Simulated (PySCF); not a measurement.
# C2F4O: NMR shifts at several levels of theory

How much do the NMR shifts of C2F4O (`O=C(F)C(F)(F)F`) depend on the level of theory, and what does each level cost?

Programs: PySCF 2.14.0, with density-fitted response routines of our own. Each step states its level of theory. These are calculated values for one molecule in the gas phase, unless marked as measured. Atoms are numbered from 0 throughout.

**The experiment to reproduce.**

Wikipedia, Fluorine-19 nuclear magnetic resonance spectroscopy reports: 19F shift of F4, F5, F6 against CFCl3 (phase not stated) -76 ppm.

E. Pretsch, P. Bühlmann, M. Badertscher, Structure Determination of Organic Compounds, 4th ed., Springer 2009 reports, for a solution: 19F shift of F2 against CFCl3 15 ppm.

How close the calculation comes is told below.

## Step 1: The starting structure

7 atoms, charge 0, multiplicity 1; geometry from: GFN2-xTB.

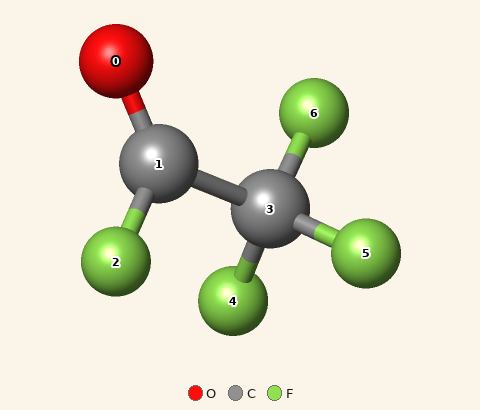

The starting geometry (oxygen red, carbon grey, fluorine green), atoms numbered.

## Step 2: Optimising the geometry at PBE0-D3(BJ)/def2-SVP

Job settings and geometry (Å):

```
{"job": {"xc": "PBE0", "basis": "def2-SVP", "d3": "d3bj", "grid": 1, "kind": "geom"}, "charge": 0, "multiplicity": 1}
O      1.253405     1.214624    -0.775077
C      0.851533     0.222579    -0.300551
F      1.618010    -0.851970    -0.095007
C     -0.598739    -0.076099     0.177322
F     -0.622033    -0.386771     1.474466
F     -1.120458    -1.100992    -0.499520
F     -1.378384     0.983533    -0.008710
```

Started as:

```console
$ OMP_NUM_THREADS=1 python probes_run.py task.json out
```

The driver reads the jobs from task.json and runs them one after another.

What it wrote:

```text
step   0  E = -549.85261465  max force = 0.015869
step   1  E = -549.84705081  max force = 0.033467
step   2  E = -549.85109424  max force = 0.022004
step   3  E = -549.85331668  max force = 0.010148
step   4  E = -549.85361136  max force = 0.002587
step   5  E = -549.85366295  max force = 0.001054
step   6  E = -549.85366388  max force = 0.000185
optimisation converged
```

Run time: 23 s. Hardware: 1 thread, shared host.

Relaxation path: (the energy doesn't fall at every step)

```tsv
step	energy from step 0 (eV)	largest force component (eV/Å)
0	0.0000	0.8160
1	0.1514	1.7209
2	0.0414	1.1315
3	-0.0191	0.5218
4	-0.0271	0.1330
5	-0.0285	0.0542
6	-0.0286	0.0095
```

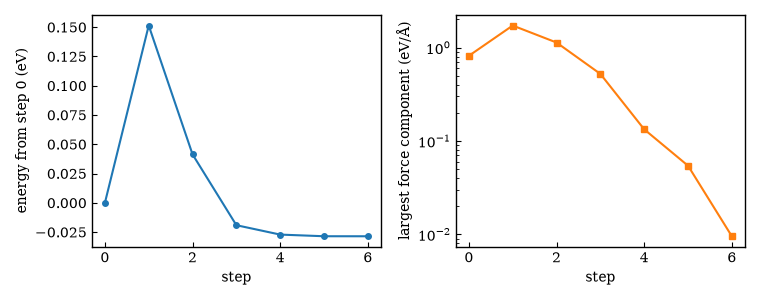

Energy and largest force along the relaxation.

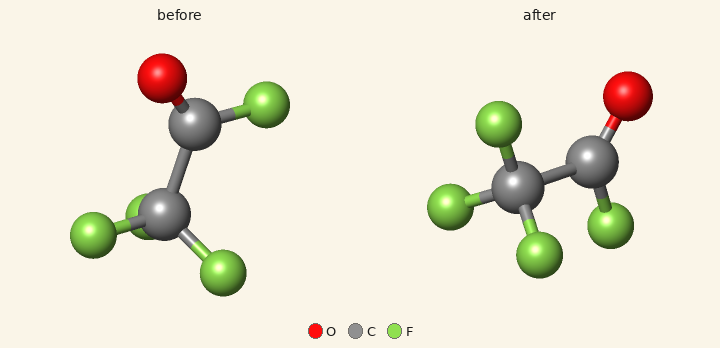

The geometry before (left) and after (right).

Distances of close pairs at the start and the end, largest changes first:

```tsv
bond	before (Å)	after (Å)	change (Å)
C1–C3	1.556	1.537	-0.018
C1–F2	1.336	1.323	-0.013
C3–F6	1.329	1.318	-0.011
C3–F5	1.334	1.327	-0.007
C3–F4	1.334	1.327	-0.007
O0–C1	1.171	1.176	+0.005
```

The next job starts from the end point, and lists it.

```tsv
at the end point	value
point group (found at 0.08 Å tolerance)	Cs
rotational constants (GHz, main isotopes)	3.867, 2.508, 2.073
dipole moment (D)	0.72
```

## Step 3: NMR shieldings: PBE/pcSseg-2

Job settings and geometry (Å):

```
{"job": {"kind": "nmr", "xc": "PBE", "basis": "pcSseg-2", "pop": false}, "charge": 0, "multiplicity": 1}
O      1.617334    -0.912227    -0.341405
C      0.506215    -0.756374     0.009204
F     -0.253313    -1.713315     0.515963
C     -0.287516     0.559284    -0.043338
F     -0.664437     0.904866     1.181360
F     -1.371358     0.398469    -0.792165
F      0.458226     1.517524    -0.555322
```

Method: GIAO PBE/pcSseg-2 NMR shielding, non-relativistic, gas phase.

What it wrote:

```text
coarse grid: 7608 points
cycle   1  E = -550.2582173840  dE =  1.408e+00  |g| = 1.287e+00  |ddm| = 1.988e+00
cycle   2  E = -548.5629489362  dE =  1.695e+00  |g| = 3.317e+00  |ddm| = 1.994e+00
cycle   3  E = -550.4749626321  dE = -1.912e+00  |g| = 5.484e-01  |ddm| = 1.674e+00
cycle   4  E = -550.5167316926  dE = -4.177e-02  |g| = 2.575e-01  |ddm| = 3.329e-01
cycle   5  E = -550.5271166041  dE = -1.038e-02  |g| = 5.102e-02  |ddm| = 1.119e-01
cycle   6  E = -550.5275477516  dE = -4.311e-04  |g| = 1.938e-02  |ddm| = 3.223e-02
cycle   7  E = -550.5275990846  dE = -5.133e-05  |g| = 5.951e-03  |ddm| = 8.888e-03
cycle   8  E = -550.5276053623  dE = -6.278e-06  |g| = 6.994e-04  |ddm| = 2.988e-03
final grid: 80040 points
cycle   9  E = -550.5199097331  dE = -1.165e-04  |g| = 1.443e-02  |ddm| = 3.662e-02
cycle  10  E = -550.5196760533  dE =  2.337e-04  |g| = 3.900e-02  |ddm| = 2.085e-02
cycle  11  E = -550.5199407812  dE = -2.647e-04  |g| = 5.131e-03  |ddm| = 1.650e-02
cycle  12  E = -550.5199451651  dE = -4.384e-06  |g| = 4.136e-04  |ddm| = 2.093e-03
cycle  13  E = -550.5199451794  dE = -1.432e-08  |g| = 2.443e-04  |ddm| = 2.553e-04
cycle  14  E = -550.5199451877  dE = -8.319e-09  |g| = 4.460e-05  |ddm| = 1.056e-04
cycle  15  E = -550.5199451880  dE = -2.730e-10  |g| = 7.952e-06  |ddm| = 2.514e-05
converged SCF energy = -550.5199451880

GIAO shielding tensors (ppm)
atom      isotropic    diamagn.    paramagn.     s11        s22        s33       span
  0 O     -113.363     393.144    -506.506   -371.293   -239.720    270.925    642.218
  1 C       19.993     254.698    -234.706    -90.645     42.703    107.920    198.565
  2 F      130.989     469.416    -338.428    -94.088    241.009    246.046    340.134
  3 C       52.008     241.132    -189.125     28.854     54.549     72.620     43.766
  4 F      241.601     468.742    -227.141    165.439    234.024    325.339    159.900
  5 F      241.724     468.724    -227.000    165.512    234.242    325.417    159.905
  6 F      245.078     468.522    -223.444    177.579    243.202    314.453    136.874
```

It took 30 s on 1 thread, shared host.

The references, computed at this level on geometries of the same kind, shield at (ppm): 13C TMS 179.4, 19F CFCl3 142.9, 17O H2O 327.9. Their shielding less the atom's gives the shift. The references are single molecules in the gas phase, so shifts against H2O, NH3, PH3, H3PO4 or CFCl3 are not on the usual liquid scales and can be off by tens of ppm. Atoms listed in one row are averaged.

```tsv
atoms	environment	σ (ppm)	δ (ppm)	measured
C1	carbonyl carbon	20.0	159.4	–
C3	CF3 carbon	52.0	127.4	–
O0	carbonyl oxygen	-113.4	441.2	–
F2	fluorine bonded to C	131.0	11.9	15.0 [b]
F4, F5, F6	fluorine of a CF3 group	242.8	-99.9	-76.0 [a]
```

Measured data from: [a] Wikipedia, Fluorine-19 nuclear magnetic resonance spectroscopy, against CFCl3; [b] solution; E. Pretsch, P. Bühlmann, M. Badertscher, Structure Determination of Organic Compounds, 4th ed., Springer 2009, against CFCl3.

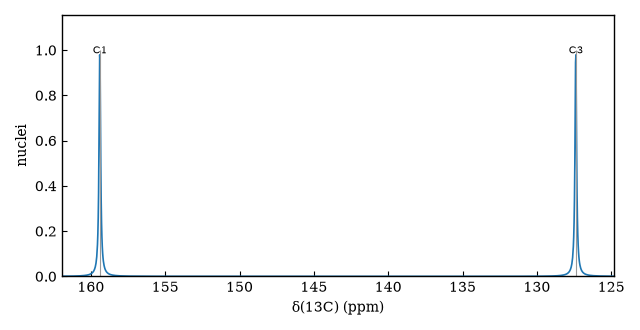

13C lines at the computed shifts, without couplings. Lines are broadened to a width of 0.13 ppm (Lorentzian).

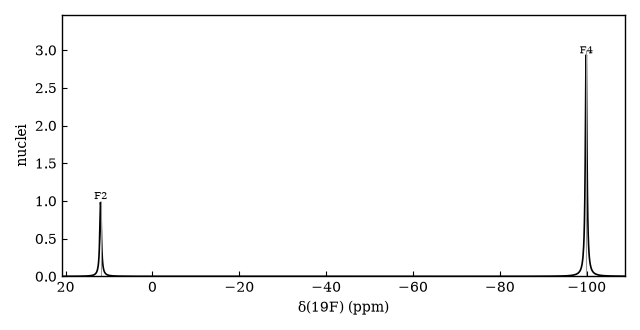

19F lines at the computed shifts, without couplings. Lines are broadened to a width of 0.45 ppm (Lorentzian).

## Step 4: NMR shieldings: B97-D/pcSseg-2

The job, as its differences from that of step 3:

```diff
@@ -1,2 +1,2 @@
-{"job": {"kind": "nmr", "xc": "PBE", "basis": "pcSseg-2", "pop": false}, "charge": 0, "multiplicity": 1}
+{"job": {"kind": "nmr", "xc": "B97-D", "basis": "pcSseg-2", "pop": false}, "charge": 0, "multiplicity": 1}
 O      1.617334    -0.912227    -0.341405
```

With the program's defaults for keys left out, this is: GIAO B97-D/pcSseg-2 NMR shielding, non-relativistic, gas phase.

What it wrote:

```text
coarse grid: 7608 points
cycle   1  E = -550.4379910462  dE =  1.442e+00  |g| = 1.425e+00  |ddm| = 1.985e+00
cycle   2  E = -548.6212798890  dE =  1.817e+00  |g| = 3.478e+00  |ddm| = 2.081e+00
cycle   3  E = -550.7068451163  dE = -2.086e+00  |g| = 5.648e-01  |ddm| = 1.747e+00
cycle   4  E = -550.7485935440  dE = -4.175e-02  |g| = 3.002e-01  |ddm| = 3.645e-01
cycle   5  E = -550.7632481283  dE = -1.465e-02  |g| = 5.357e-02  |ddm| = 1.323e-01
cycle   6  E = -550.7637354532  dE = -4.873e-04  |g| = 1.916e-02  |ddm| = 3.560e-02
cycle   7  E = -550.7637827291  dE = -4.728e-05  |g| = 6.987e-03  |ddm| = 8.943e-03
cycle   8  E = -550.7637910118  dE = -8.283e-06  |g| = 7.331e-04  |ddm| = 3.370e-03
final grid: 80040 points
cycle   9  E = -550.7457709933  dE = -9.940e-05  |g| = 2.921e-02  |ddm| = 5.046e-02
cycle  10  E = -550.7454607421  dE =  3.103e-04  |g| = 5.436e-02  |ddm| = 2.821e-02
cycle  11  E = -550.7458841498  dE = -4.234e-04  |g| = 3.639e-03  |ddm| = 1.956e-02
cycle  12  E = -550.7458861601  dE = -2.010e-06  |g| = 1.062e-03  |ddm| = 1.911e-03
cycle  13  E = -550.7458863003  dE = -1.402e-07  |g| = 4.711e-04  |ddm| = 5.690e-04
cycle  14  E = -550.7458863378  dE = -3.747e-08  |g| = 1.723e-04  |ddm| = 2.690e-04
cycle  15  E = -550.7458863427  dE = -4.975e-09  |g| = 2.244e-05  |ddm| = 7.315e-05
cycle  16  E = -550.7458863428  dE = -9.993e-11  |g| = 7.449e-06  |ddm| = 1.710e-05
converged SCF energy = -550.7458863428

GIAO shielding tensors (ppm)
atom      isotropic    diamagn.    paramagn.     s11        s22        s33       span
  0 O      -98.316     393.381    -491.697   -349.058   -219.405    273.514    622.572
  1 C       23.899     255.449    -231.549    -84.513     44.516    111.695    196.209
  2 F      143.411     470.157    -326.746    -75.354    252.323    253.264    328.618
  3 C       54.872     241.377    -186.505     32.857     57.212     74.548     41.692
  4 F      250.068     469.644    -219.576    174.869    242.250    333.085    158.215
  5 F      250.178     469.623    -219.445    174.924    242.456    333.153    158.229
  6 F      253.073     469.431    -216.358    185.903    250.551    322.766    136.863
```

It took 31 s on 1 thread, shared host.

Key values: δ C1 155.1, C3 124.2, O0 423.5, F2 10.8 ppm.

## Step 5: NMR shieldings: PBE0/STO-3G

The job, as its differences from that of step 4:

```diff
@@ -1,2 +1,2 @@
-{"job": {"kind": "nmr", "xc": "B97-D", "basis": "pcSseg-2", "pop": false}, "charge": 0, "multiplicity": 1}
+{"job": {"kind": "nmr", "xc": "PBE0", "basis": "STO-3G", "pop": true}, "charge": 0, "multiplicity": 1}
 O      1.617334    -0.912227    -0.341405
```

Level: GIAO PBE0/STO-3G NMR shielding, non-relativistic, gas phase.

What it wrote:

```text
coarse grid: 7608 points
cycle   1  E = -542.2183824881  dE =  1.753e+00  |g| = 1.095e+00  |ddm| = 3.837e+00
cycle   2  E = -541.6473439081  dE =  5.710e-01  |g| = 1.956e+00  |ddm| = 3.363e+00
cycle   3  E = -542.5447773761  dE = -8.974e-01  |g| = 3.710e-01  |ddm| = 2.297e+00
cycle   4  E = -542.5841208500  dE = -3.934e-02  |g| = 1.117e-01  |ddm| = 5.990e-01
cycle   5  E = -542.5878293101  dE = -3.708e-03  |g| = 1.296e-02  |ddm| = 1.392e-01
cycle   6  E = -542.5878747938  dE = -4.548e-05  |g| = 2.963e-03  |ddm| = 1.543e-02
cycle   7  E = -542.5878774124  dE = -2.619e-06  |g| = 4.719e-04  |ddm| = 4.581e-03
final grid: 80040 points
cycle   8  E = -542.5270670909  dE =  7.342e-06  |g| = 7.928e-03  |ddm| = 1.474e-02
cycle   9  E = -542.5270219145  dE =  4.518e-05  |g| = 1.507e-02  |ddm| = 2.490e-02
cycle  10  E = -542.5270837636  dE = -6.185e-05  |g| = 1.063e-03  |ddm| = 1.708e-02
cycle  11  E = -542.5270841324  dE = -3.688e-07  |g| = 4.619e-05  |ddm| = 1.490e-03
cycle  12  E = -542.5270841330  dE = -5.920e-10  |g| = 1.639e-05  |ddm| = 7.220e-05
converged SCF energy = -542.5270841330

GIAO shielding tensors (ppm)
atom      isotropic    diamagn.    paramagn.     s11        s22        s33       span
  0 O      -62.005     382.839    -444.844   -431.712   -172.779    418.476    850.188
  1 C      125.848     259.817    -133.969     46.452    151.609    179.485    133.033
  2 F      210.171     454.349    -244.179    -13.540    204.535    439.517    453.056
  3 C      145.423     254.689    -109.266    114.778    159.555    161.935     47.157
  4 F      395.838     454.038     -58.200    363.022    407.417    417.073     54.051
  5 F      396.029     454.033     -58.005    363.341    407.571    417.174     53.833
  6 F      405.716     453.731     -48.015    365.386    423.998    427.764     62.377
```

Run time: 2.1 s. Hardware: 1 thread, shared host.

In short: δ C1 108.8, C3 89.3, O0 403.7, F2 94.2 ppm.

[end of part 1 of 2]
